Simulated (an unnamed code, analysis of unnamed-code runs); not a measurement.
# V_O in Na2WO4 (Fd-3m), charge +1, part 2 of 2

Aim: the structure, spin and electronic states of V_O in Na2WO4 (Fd-3m) with charge +1. The model is a cell of 56 host atoms with 1 O taken out.

unnamed code; plane-wave PAW DFT, PBEsol; relaxation and single points of a defect supercell at fixed charge in a uniform background.

So far: Starting point; Relaxation, PBEsol.

**3. Levels and charges at this geometry**

Level of this step: plane-wave PAW DFT, PBEsol; single point of a charged defect supercell on the structure relaxed with PBEsol (unnamed code).

This run also reports how far each state near the gap is spread, and the spin density at the nuclei.

Contents of qp1_M1.point/input.yaml:

```yaml
crystal:
  checkpoint: "../qp1_M1.relax_smeared.run"
  host: checkpoint
total_charge: 1
basis:
  ecutwfc: 420
  xc_grid: 2
hamiltonian:
  xc: pbesol
kpoints:
  mp_grid: { grid: [1, 1, 1] }
magnetization:
  spin_polarized: true
  initial_magnetization: 1
  spin_locking: { lock_magnetization: hard }
scf:
  occupations: { method: fermi_dirac, width: 0.01 }
  max_iter: 80
output:
  forces: true
  eigenvalues: true
  charged_corrections:
    epsilon: 2.87
    static_epsilon: 6.09
    defect_position: [0.386712, 0.386712, 0.386712]
  eigenstates: { localisation: true }
  populations: true
  efg: {}
  band_densities: [{ bands: [v1, v1] }, { bands: [c1, c1] }]
  write_density: true
  write_potential: true
  volumetric_format: npy
checkpoint:
  read: "../qp1_M1.relax_smeared.run"
  write: "../qp1_M1.point.run"
  compress: false
  write_wavefunctions: false
  write_every: 100000
```

On the command line:

```sh
$ dft run input.yaml --threads 4 --pin off --max-ram 7536MiB --backend cpu --events-out ev --progress --plain --runs-dir out
```

Numbers of over 12 decimals in the logs are rounded to 6 here.

Output:

```text
[...]
crystal.checkpoint: the structure is that of <dir>, a `relax` run, at its step 6: its result, under pbesol at a charge of 1 e; 55 atoms read, 0 with a starting moment; crystal.structure_sha256 for this input is
W: output.efg is read without spin–orbit coupling, which moves field gradients at and beside such atoms by some per cent and up to a factor of two; PAW files take it under magnetization.noncollinear and magnetization.spin_orbit
[...]
Crystal: 55 atoms, lattice volume = 755.835 Å³
Basis set: ecut = 420 eV, 14771 PW (Γ), exchange–correlation on 128×128×128 points (8 copies of the dense FFT grid, shifted against one another)
Bands: 276, of which v1, the nominal top of the filled ones, is band 221 counted from 1 (220 counted from 0)
Symmetry: 1 space group operations
[...]
k-points: 1
[...]
Starting moments: Σ|m| = 1 μB on 55 of 55 sites; this step starts from the density that it was given
[...]
SCF iter   1: F=—  HF=-123096.184403 eV  |F-HF|=—  |Δ(HF+E_count)|=         —  Δρ=5.55e-7 (↑5.55e-7 ↓5.12e-7)  dr2=1.20e-8  dr2_m=1.37e-11  M=1.000 μB ∫|m|=1.121 μB  β_m=0.30  ethr=8.62e-12  ⟨swp⟩=3.0  Hψ=1330  notcnv=0
[...]
SCF iter   2: F=-123096.184403 eV  HF=-123096.184403 eV  |F-HF|=3.77e-9  |Δ(HF+E_count)|=  8.73e-10  Δρ=2.75e-7 (↑2.75e-7 ↓2.54e-7)  dr2=4.55e-9  dr2_m=7.43e-12  M=1.000 μB ∫|m|=1.121 μB  ethr=2.73e-12  ⟨swp⟩=7.0  Hψ=2369  notcnv=0
SCF 1 converged in 2 iterations: F = -123096.184403 eV  dr2 = 4.55e-9
[...]
SCF converged after 2 iterations
Magnetization: 1.0000 μB (221.0000 up, 220.0000 down)
Absolute magnetization: 1.1224 μB (∫|ρ↑−ρ↓|, with the PAW one-centre terms)
[...]
Per-site moments (μB) at R_I (Å): [(0.000491928, 0.942024), (-1.3264305006574495e-5, 0.978125), (8.643987790222024e-5, 0.973158), [... 52 left out ...]
Free energy (F): -123096.184403 eV
[...]
Internal energy: -123096.184403 eV  (E = F + TS)
E sigma→0 (E₀):  -123096.184403 eV
Fermi energy:    6.019568 (↑ 6.687061, ↓ 5.522579) eV
[...]
--- Forces (eV/Å), atoms counted from 1 ---
  atom   1  Na    -0.00089170     0.00065003    -0.00008222
  atom   2  Na    -0.00046505    -0.00199199    -0.00081388
  [... 2 atoms left out ...]
  atom   5  Na     0.00062119    -0.00061386     0.00097388
  [... 3 atoms left out ...]
  atom   9  Na    -0.00014739     0.00023716    -0.00036752
  [... 14 atoms left out ...]
  atom  24  W      0.00208387     0.00285834     0.00030202
  [... 1 atom left out ...]
  atom  26  O     -0.00190642    -0.00191021     0.00019533
  [... 2 atoms left out ...]
  atom  29  O     -0.00010459    -0.00075793    -0.00093735
  [... 4 atoms left out ...]
  atom  34  O      0.00039175    -0.00033374    -0.00190944
  [... 7 atoms left out ...]
  atom  42  O      0.00206271     0.00283400     0.00339274
  [... 4 atoms left out ...]
  atom  47  O      0.00294478     0.00275741     0.00372727
  [... 4 atoms left out ...]
  atom  52  O      0.00335546     0.00351462     0.00208896
  [... 3 atoms left out ...]
  max |Σ_I F_I| component: 8.43e-5 eV/Å
--- PAW observables at the nuclei: V_zz in 10²¹ V/m², potentials from the cell's mean, atoms counted from 1 ---
  atom   1  Na V_zz =    +1.284234   η = 0.4310   by run symmetry: allowed
            electrostatic potential = -979.584268 V   contact ρ = 5876.096824 e/Å³   contact ρ_s (e/Å³): all electrons +0.022768, valence +0.022042
  [... 6 lines on atoms farther from the defect left out ...]
  atom   5  Na V_zz =    +1.280860   η = 0.4333   by run symmetry: allowed
[...]
atom   9  Na V_zz =    +1.283276   η = 0.4310   by run symmetry: allowed
[...]
atom  24  W  V_zz =   +60.426013   η = 0.0011   by run symmetry: allowed
[...]
atom  26  O  V_zz =    +1.662176   η = 0.4133   by run symmetry: allowed
[...]
atom  29  O  V_zz =    +1.661989   η = 0.4144   by run symmetry: allowed
[...]
atom  34  O  V_zz =    +1.660909   η = 0.4145   by run symmetry: allowed
[...]
atom  42  O  V_zz =    +5.053903   η = 0.5376   by run symmetry: allowed
[...]
atom  47  O  V_zz =    +5.053640   η = 0.5379   by run symmetry: allowed
[...]
atom  52  O  V_zz =    +5.055216   η = 0.5384   by run symmetry: allowed
[...]
--- Charged-cell corrections in eV (Makov–Payne, q = +1.000 e, ε = 2.870 of the electrons, 6.090 with the ions) ---
[...]
E_corr1          = +0.781392  (monopole, q²α_M/2εL)
  F Makov-Payne    = n/a  (the rows are of the electrons' constant alone; dft place-levels tells what screens the charge)
[...]
--- Band table (eV) ---
[...]
--- Löwdin populations: 55 sites ---
  site symbol       q [e]    m [muB]
     0     Na      8.2644     0.0140
     1     Na      8.2614     0.0001
  [... 2 atoms left out ...]
     4     Na      8.2644     0.0140
  [... 3 atoms left out ...]
     8     Na      8.2644     0.0140
  [... 14 atoms left out ...]
    23      W     12.5262     0.8559
  [... 1 atom left out ...]
    25      O      6.7393     0.0077
  [... 2 atoms left out ...]
    28      O      6.7394     0.0077
  [... 4 atoms left out ...]
    33      O      6.7394     0.0077
  [... 7 atoms left out ...]
    41      O      6.6334    -0.0062
  [... 4 atoms left out ...]
    46      O      6.6336    -0.0062
  [... 4 atoms left out ...]
    51      O      6.6334    -0.0062
  [... 3 atoms left out ...]
  spilling = 0.004533 (of n_electrons = 441.000000)
--- Band densities, each state counted as filled ---
  window                                       electrons  max residual (eV)  cut levels
  bands: [v1, v1]                    1.000000 + 1.000000             5.1e-5           0
  bands: [c1, c1]                    1.000000 + 1.000000             2.4e-5           2
```

The job ended after 24 s (4 threads of Arm Neoverse N1, shared host; peak memory 1.4 GiB; 86 s of CPU time).

States next to the filling edge at the first k-point, on the run's own zero (eigenstates.tsv). The participation number counts the atoms that a state is spread over, of 55; bands count from 0.

```tsv
spin	band	energy (eV)	occupation	participation	largest share on	share
down	214	4.239	1.00	14.5	O30	0.11
down	215	4.261	1.00	15.4	O40	0.12
down	216	4.261	1.00	15.4	O40	0.12
down	217	4.317	1.00	22.2	O28	0.07
down	218	4.318	1.00	22.3	O32	0.07
down	219	4.327	1.00	22.4	O48	0.06
down	220	6.712	0.00	2.4	W24	0.64
down	221	8.461	0.00	2.6	W24	0.58
down	222	8.462	0.00	2.6	W24	0.58
down	223	9.354	0.00	35.9	W24	0.09
down	224	9.548	0.00	16.9	W17	0.13
up	215	4.260	1.00	15.5	O40	0.11
up	216	4.260	1.00	15.5	O40	0.12
up	217	4.314	1.00	22.2	O53	0.06
up	218	4.314	1.00	22.3	O45	0.07
up	219	4.323	1.00	22.2	O48	0.06
up	220	5.327	1.00	2.6	W24	0.62
up	221	8.054	0.00	2.7	W24	0.56
up	222	8.055	0.00	2.7	W24	0.56
up	223	9.206	0.00	29.7	W24	0.11
up	224	9.537	0.00	19.0	W17	0.12
up	225	9.565	0.00	7.4	W17	0.32
```

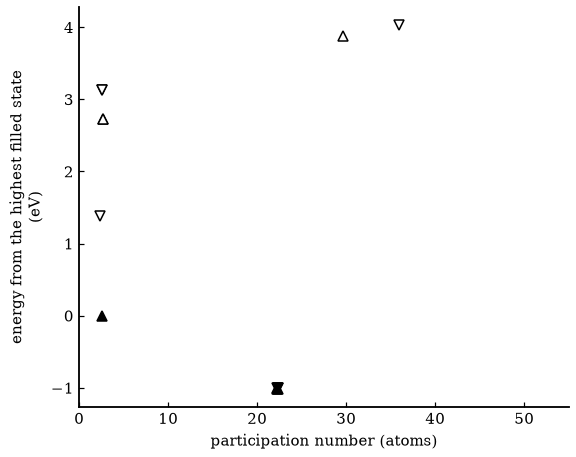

States next to the filling edge at the first k-point: energy against spread. Filled marks are occupied, open marks empty; triangles up and down are the spins.

Under PBEsol at the zone centre alone, the highest filled state is spin up, spread over 3 of 55 atoms, and the lowest empty one, 1.39 eV above it, is spin down, spread over 2 of 55 atoms.

Löwdin populations of the atoms near the centre, and their excess over far atoms of the same element, which can also hold differences between inequivalent host sites (the log counts sites from 0):

```tsv
atom	distance from the centre (Å)	electrons	excess
W24	2.03	12.526	0.269
Na1	2.60	8.264	0.002
Na9	2.61	8.264	0.002
Na5	2.61	8.264	0.002
O42	2.99	6.633	-0.096
O52	2.99	6.633	-0.096
O47	2.99	6.634	-0.095
O34	3.11	6.739	0.010
```

The largest moments in the atoms' spheres: W24 0.19, O52 -0.01, O47 -0.01, O42 -0.01, O25 0.01, O35 0.01 μB.

Isotropic hyperfine couplings from the contact spin densities (Fermi contact term with core polarisation, no dipolar part), the largest:

```tsv
atom	isotope	distance from the centre (Å)	contact spin density (e/Å³)	A (MHz)
W24	183W	2.03	54.0	1507.3
O42	17O	2.99	0.0661	-5.9
O47	17O	2.99	0.0661	-5.9
O52	17O	2.99	0.0661	-5.9
O25	17O	3.12	0.0634	-5.7
O34	17O	3.11	0.0634	-5.7
O35	17O	3.12	0.0634	-5.7
O29	17O	3.11	0.0634	-5.7
O26	17O	3.11	0.0633	-5.7
O31	17O	3.12	0.0631	-5.7
```

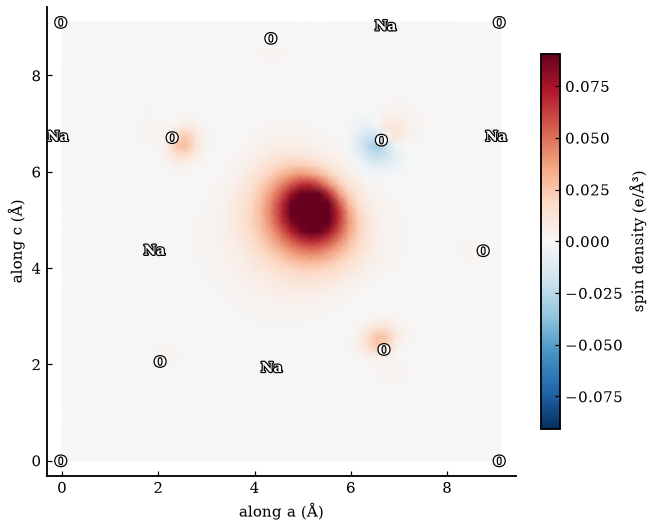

Spin density in the ac plane at fractional y = 0.387, through the centre, with atoms of Na and O within 0.45 Å of it.

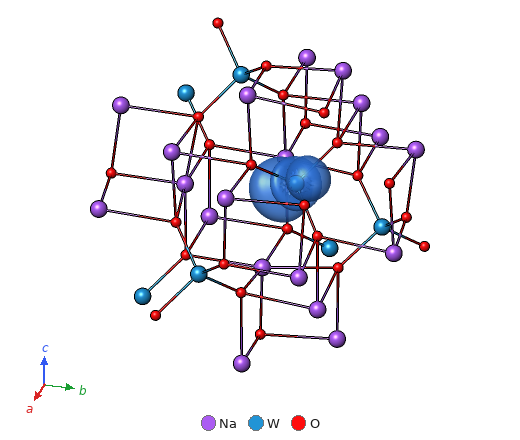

Surface of spin density = 0.049 e/Å³, which holds about 50 % of the integral of its size. Atoms within 5.5 Å of the centre are drawn.

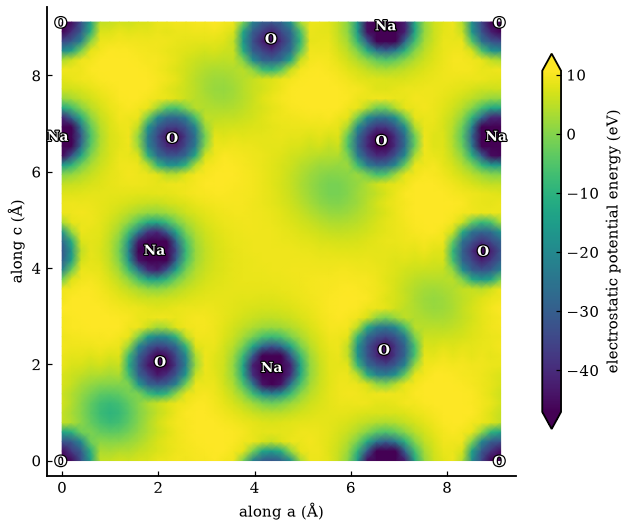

Electrostatic potential energy in the ac plane at fractional y = 0.387, through the centre, with atoms of Na and O within 0.45 Å of it. With pseudopotentials it is smooth inside the atoms' cores, unlike the true potential.

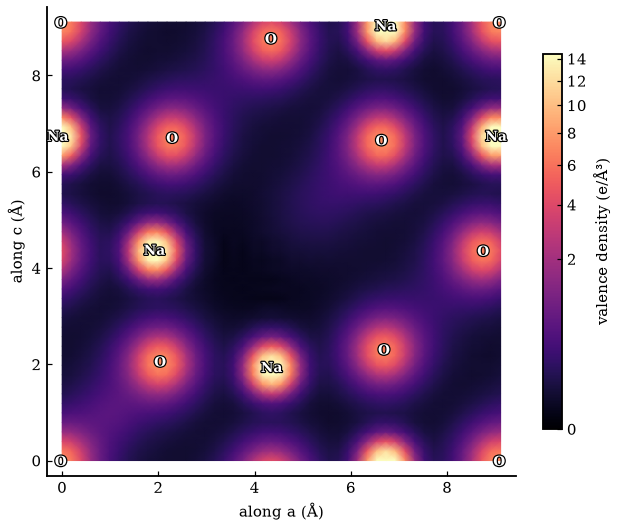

Valence density in the ac plane at fractional y = 0.387, through the centre, with atoms of Na and O within 0.45 Å of it. It is the smooth field of the valence electrons, not physical close to the nuclei. The colour scale is stretched toward low values.

From the caveats of place-levels on the PBEsol run of this state at the zone centre alone, each cut to its opening words:

- charge +1 (1 μB): its only k-point is the zone centre, where a defect's energies can be off by tenths of an eV or more
- charge +1 (1 μB): flagged: stability check not made

**4. Summary of results**

```yaml
charge: +1
total_moment: 1.00 μB, locked in the input
energy_gained_in_the_first_finished_relaxation_of_this_state_as_set_up: 1.86 eV, from the randomly displaced start
largest_displacement_from_the_ideal_sites: 0.24 Å
atoms_nearest_to_the_centre: W 2.03, Na 2.60, Na 2.61, Na 2.61, O 2.99, O 2.99, O 2.99 Å
highest_filled_state_at_the_first_k_point: spin up, spread over 3 of 55 atoms
lowest_empty_state_at_the_first_k_point: 1.39 eV above it, spin down, spread over 2 of 55 atoms
largest_contact_hyperfine_coupling: 1507 MHz (183W, W24)
```

**Reading.** At charge +1 the cell relaxes by 1.86 eV from its start (a figure that depends in part on that start) in its first finished relaxation; after the last one (PBEsol) atoms stand up to 0.24 Å from the ideal sites; at the first k-point the highest filled state is spread over 3 of 55 atoms and the lowest empty one lies 1.39 eV above it. place-levels (PBEsol) holds charge +1 at 1 μB. The energy fell by 1.859 eV from the randomly displaced start; against the sites as typed, W24 ends farthest off, by 0.24 Å, once the mean shift is taken out. Against a neutral run at the same places, place-levels reads the difference in charge as narrow (1.12 Å where it is widest against the cell, wide from 1.58 Å); the carrier so read can be that of either run. Limits: sampling at the zone centre alone can move energies of charged and open-shell states by tenths of an eV or more in cells of this size; PBEsol makes the gap too small and tends to spread out bound carriers; spin–orbit coupling, which can matter with heavy atoms, is left out.

[Logs are printed without paths, hosts, clocks, repeated set-up lines and the standing remarks that a program may print on its own settings, such as how far it seeks lower states.]

[Hosts, paths, dates, database ids (printed as entryN), source tags and the programs' standing remarks are cut or masked in the printed files.]

[A defect's name tells the site on which it was built; relaxed atoms can leave that site.]

[For some hosts the program warned that the k-mesh of the response run may be too coarse for force constants and the static dielectric constant; such warnings are not shown here.]
